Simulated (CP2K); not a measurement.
**revPBE-D3(BJ)/TZV2P-MOLOPT-PBE-GTH (core potential) run of C3H6O (acetone)**

What is the energy change on altering one bond length of C3H6O (acetone) at revPBE-D3(BJ)/TZV2P-MOLOPT-PBE-GTH (core potential)? 

Program for the calculation: CP2K 2026.2.

**Experimental background.**

NIST CCCBDB quotes, for the gas: dipole moment 2.88 D.

How close the calculation comes is told below.

## Step 1: Starting point

C3H6O has 10 atoms, charge 0, and is taken as a singlet. As SMILES, `CC(C)=O`. The coordinates come from a PBE0-D4/def2-TZVP relaxation.

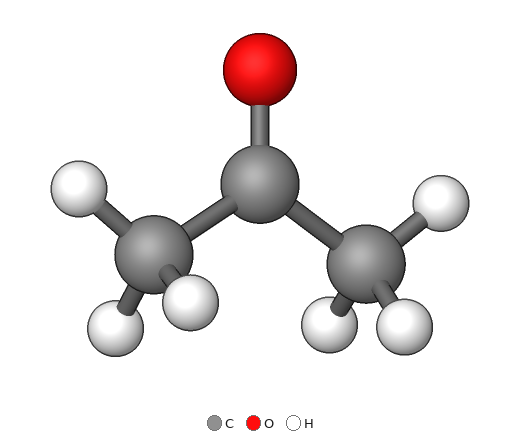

Viewed from a chosen angle; carbon grey, oxygen red, hydrogen white.

## Step 2: The energy at revPBE-D3(BJ)/TZV2P-MOLOPT-PBE-GTH (core potential)

Input file calc.inp:

```
&FORCE_EVAL
    METHOD QS
    &DFT
        BASIS_SET_FILE_NAME BASIS_MOLOPT_UZH
        POTENTIAL_FILE_NAME POTENTIAL_UZH
        &QS
            METHOD GPW
            EPS_DEFAULT 1.0E-10
        &END
        &MGRID
            CUTOFF 400
            REL_CUTOFF 50
            NGRIDS 4
        &END
        &POISSON
            PERIODIC NONE
            POISSON_SOLVER MULTIPOLE
        &END
        &SCF
            SCF_GUESS ATOMIC
            EPS_SCF 1.0E-06
            MAX_SCF 80
            ADDED_MOS 5
            &DIAGONALIZATION
                ALGORITHM STANDARD
            &END
            &MIXING
                METHOD DIRECT_P_MIXING
                ALPHA 0.4
            &END
        &END
        &XC
            &XC_FUNCTIONAL
                &PBE
                    PARAMETRIZATION REVPBE
                &END
            &END
            &VDW_POTENTIAL
                POTENTIAL_TYPE PAIR_POTENTIAL
                &PAIR_POTENTIAL
                    TYPE DFTD3(BJ)
                    PARAMETER_FILE_NAME dftd3.dat
                    REFERENCE_FUNCTIONAL revPBE
                    R_CUTOFF 15
                &END
            &END
        &END
        &PRINT
            &MOMENTS
                PERIODIC F
                REFERENCE COM
                MAX_MOMENT 1
            &END
            &MO ON
                ENERGIES T
                OCCUPATION_NUMBERS T
                NDIGITS 6
                &EACH
                    QS_SCF 0
                &END
                ADD_LAST NUMERIC
            &END
            &HIRSHFELD OFF
            &END
        &END
    &END
    &SUBSYS
        &CELL
            ABC 10.1 10.2 10.2
            PERIODIC NONE
        &END
        &COORD
            SCALED T
            C    0.43087129   0.58787745   0.43241176
            C    0.55577228   0.50974020   0.45250000
            C    0.55845545   0.42024020   0.56992157
            O    0.64854455   0.51837745   0.37862745
            H    0.34435644   0.52344608   0.43184314
            H    0.41750495   0.65622059   0.51402941
            H    0.43638614   0.64235784   0.34083333
            H    0.48330693   0.34377941   0.55879412
            H    0.65564356   0.37520098   0.57959804
            H    0.53380198   0.47437745   0.65916667
        &END
        &KIND C
            BASIS_SET TZV2P-MOLOPT-PBE-GTH-q4
            POTENTIAL GTH-PBE-q4
        &END
        &KIND O
            BASIS_SET TZV2P-MOLOPT-PBE-GTH-q6
            POTENTIAL GTH-PBE-q6
        &END
        &KIND H
            BASIS_SET TZV2P-MOLOPT-PBE-GTH-q1
            POTENTIAL GTH-PBE-q1
        &END
    &END
&END

&GLOBAL
    PROJECT_NAME calc
    RUN_TYPE ENERGY
    PRINT_LEVEL MEDIUM
&END
```

Command:

```
OMP_NUM_THREADS=1 cp2k.psmp -i calc.inp > calc.out 2>&1
```

Log:

```text
CP2K| version string:                                       CP2K version 2026.2
[...]
 GLOBAL| Method name                                                        CP2K
[...]
 GLOBAL| Run type                                                         ENERGY
[...]
 DFT| Spin restricted Kohn-Sham (RKS) calculation                            RKS
 DFT| Multiplicity                                                             1
[...]
 DFT| Charge                                                                   0
[...]
 FUNCTIONAL| PBE:
[...]
 QS| Method:                                                                 GPW
[...]
 QS| Density cutoff [a.u.]:                                                200.0
[...]
 QS| Relative density cutoff [a.u.]:                                        25.0
[...]
                             - Atoms:                                         10
[...]
                             - Spherical basis functions:                    200
[...]
 Number of electrons:                                                         24
[...]
     1 P_Mix/Diag. 0.40E+00    1.6     0.80108905       -36.2105825980 -3.62E+01
[...]
    13 DIIS/Diag.  0.14E-05    1.4     0.00000082       -36.7315648675 -1.22E-12
  *** SCF run converged in    13 steps ***
[...]
  Overlap energy of the core charge distribution:               0.00000237970123
  Self energy of the core charge distribution:                -89.97463629109615
  Core Hamiltonian energy:                                     27.51221107887974
  Hartree energy:                                              36.70984337767656
  Exchange-correlation energy:                                -10.96318801229472
  Dispersion energy:                                           -0.01579740032730
  Total energy:                                               -36.73156486746063
[...]
                     Mulliken Population Analysis
 #  Atom  Element  Kind  Atomic population                           Net charge
       1     C        1          3.932644                              0.067356
       2     C        1          3.241906                              0.758094
       3     C        1          3.933262                              0.066738
       4     O        2          6.658770                             -0.658770
       5     H        3          1.049747                             -0.049747
       6     H        3          1.042621                             -0.042621
       7     H        3          1.024585                             -0.024585
       8     H        3          1.042519                             -0.042519
       9     H        3          1.024510                             -0.024510
      10     H        3          1.049435                             -0.049435
 # Total charge                             24.000000                  0.000000
[...]
  Dipole moment [Debye]
    X= -0.2293154E+01 Y= -0.2141833E+00 Z=  0.1844013E+01  Total=      2.9503917
 ENERGY| Total FORCE_EVAL ( QS ) energy [hartree]            -36.731564867460627
[...]
```

Run time: 23 s. Hardware: 1 thread of Intel Xeon Platinum 8488C (Sapphire Rapids), shared host; peak memory 0.88 GiB.

## Step 3: The distorted shape, same level

Input file qs.inp:

```
&GLOBAL
   PROJECT qs
   RUN_TYPE ENERGY
   PRINT_LEVEL MEDIUM
&END
&FORCE_EVAL
   METHOD Quickstep
   &DFT
      BASIS_SET_FILE_NAME BASIS_MOLOPT_UZH
      POTENTIAL_FILE_NAME POTENTIAL_UZH
      &QS
         METHOD GPW
         EPS_DEFAULT 1.0E-10
      &END
      &MGRID
         CUTOFF 400
         REL_CUTOFF 50
         NGRIDS 4
      &END
      &POISSON
         PERIODIC NONE
         POISSON_SOLVER MULTIPOLE
      &END
      &SCF
         SCF_GUESS ATOMIC
         EPS_SCF 1.0E-06
         MAX_SCF 30
         &OT
            MINIMIZER DIIS
            PRECONDITIONER FULL_SINGLE_INVERSE
         &END
         &OUTER_SCF
            EPS_SCF 1.0E-06
            MAX_SCF 8
         &END
      &END
      &XC
         &XC_FUNCTIONAL
            &PBE
               PARAMETRIZATION REVPBE
            &END
         &END
         &VDW_POTENTIAL
            POTENTIAL_TYPE PAIR_POTENTIAL
            &PAIR_POTENTIAL
               TYPE DFTD3(BJ)
               PARAMETER_FILE_NAME dftd3.dat
               REFERENCE_FUNCTIONAL revPBE
               R_CUTOFF 15
            &END
         &END
      &END
      &PRINT
         &MOMENTS
            PERIODIC F
            REFERENCE COM
            MAX_MOMENT 1
         &END
         &MO_CUBES
            NLUMO 1
            NHOMO -1
            WRITE_CUBE F
         &END
         &HIRSHFELD OFF
         &END
      &END
   &END
   &SUBSYS
      &CELL
         ABC 10.5 10.4 10.3
         PERIODIC NONE
      &END
      &COORD
         SCALED T
         C    0.41548462   0.59768188   0.43008417
         C    0.57166776   0.49805851   0.45594495
         C    0.57424871   0.41027966   0.57222650
         O    0.66090586   0.50652966   0.38278961
         H    0.33226557   0.53448957   0.42952107
         H    0.40262748   0.66471072   0.51090942
         H    0.42078938   0.65111457   0.33939485
         H    0.50196300   0.33528928   0.56120709
         H    0.66773443   0.36610659   0.58180903
         H    0.55053443   0.46337582   0.66060515
      &END
      &KIND C
         BASIS_SET TZV2P-MOLOPT-PBE-GTH-q4
         POTENTIAL GTH-PBE-q4
      &END
      &KIND O
         BASIS_SET TZV2P-MOLOPT-PBE-GTH-q6
         POTENTIAL GTH-PBE-q6
      &END
      &KIND H
         BASIS_SET TZV2P-MOLOPT-PBE-GTH-q1
         POTENTIAL GTH-PBE-q1
      &END
   &END
&END
```

Command:

```
OMP_NUM_THREADS=1 cp2k.psmp -i qs.inp -o qs.out
```

Log, cut to the lines that bear on the results:

```text
CP2K| version string:                                       CP2K version 2026.2
[...]
 GLOBAL| Method name                                                        CP2K
[...]
 GLOBAL| Run type                                                         ENERGY
[...]
 DFT| Spin restricted Kohn-Sham (RKS) calculation                            RKS
 DFT| Multiplicity                                                             1
[...]
 DFT| Charge                                                                   0
[...]
 FUNCTIONAL| PBE:
[...]
 QS| Method:                                                                 GPW
[...]
 QS| Density cutoff [a.u.]:                                                200.0
[...]
 QS| Relative density cutoff [a.u.]:                                        25.0
[...]
                             - Atoms:                                         10
[...]
                             - Spherical basis functions:                    200
[...]
 Number of electrons:                                                         24
[...]
     1 OT DIIS     0.80E-01    1.4     0.10348346       -33.5005248216 -3.35E+01
[...]
     5 OT DIIS     0.80E-01    1.5     0.00000083       -36.6921054109 -7.95E-10
  *** SCF run converged in     5 steps ***
[...]
  Overlap energy of the core charge distribution:               0.00000236413210
  Self energy of the core charge distribution:                -89.97463629109615
  Core Hamiltonian energy:                                     27.11080797975363
  Hartree energy:                                              37.01800538221917
  Exchange-correlation energy:                                -10.83164439430327
  Dispersion energy:                                           -0.01464045163564
  Total energy:                                               -36.69210541093016
[...]
                     Mulliken Population Analysis
 #  Atom  Element  Kind  Atomic population                           Net charge
       1     C        1          4.015180                             -0.015180
       2     C        1          3.386053                              0.613947
       3     C        1          3.936547                              0.063453
[...]
  Dipole moment [Debye]
    X= -0.1530947E+01 Y= -0.6903898E+00 Z=  0.1944812E+01  Total=      2.5695779
[...]
 HOMO - LUMO gap [eV] :    4.024383
 ENERGY| Total FORCE_EVAL ( QS ) energy [hartree]            -36.692105410930161
[...]
```

Run time: 56 s. Hardware: 1 thread of Intel Xeon Platinum 8488C (Sapphire Rapids), shared host; peak memory 0.88 GiB.

## Step 4: Outcome

Level: revPBE-D3(BJ)/TZV2P-MOLOPT-PBE-GTH (core potential).

| quantity | value |
| --- | --- |
| first shape: total energy | -36.73156 Eh |
| first shape: dipole moment | 2.95 D |
| first shape: HOMO energy | -5.51 eV |
| first shape: LUMO energy | -1.39 eV |
| first shape: HOMO–LUMO gap | 4.12 eV |
| first shape: dispersion energy | -41.48 kJ/mol |
| distorted shape: total energy | -36.69211 Eh |
| distorted shape: dipole moment | 2.57 D |
| distorted shape: HOMO energy | -5.67 eV |
| distorted shape: LUMO energy | -1.65 eV |
| distorted shape: HOMO–LUMO gap | 4.02 eV |
| distorted shape: dispersion energy | -38.44 kJ/mol |
| energy change with the C1–C2 bond stretched from 1.506 to 1.958 Å | 1.074 eV |

**Reading.** With the C1–C2 bond stretched from 1.506 to 1.958 Å the energy rises by 1.07 eV (25 kcal/mol). The first shape isn't relaxed at this level, so the change isn't measured from a minimum. Experiment gives 2.88 D for the dipole moment (NIST CCCBDB), so the computed value is 0.07 D (2.4 %) too high.
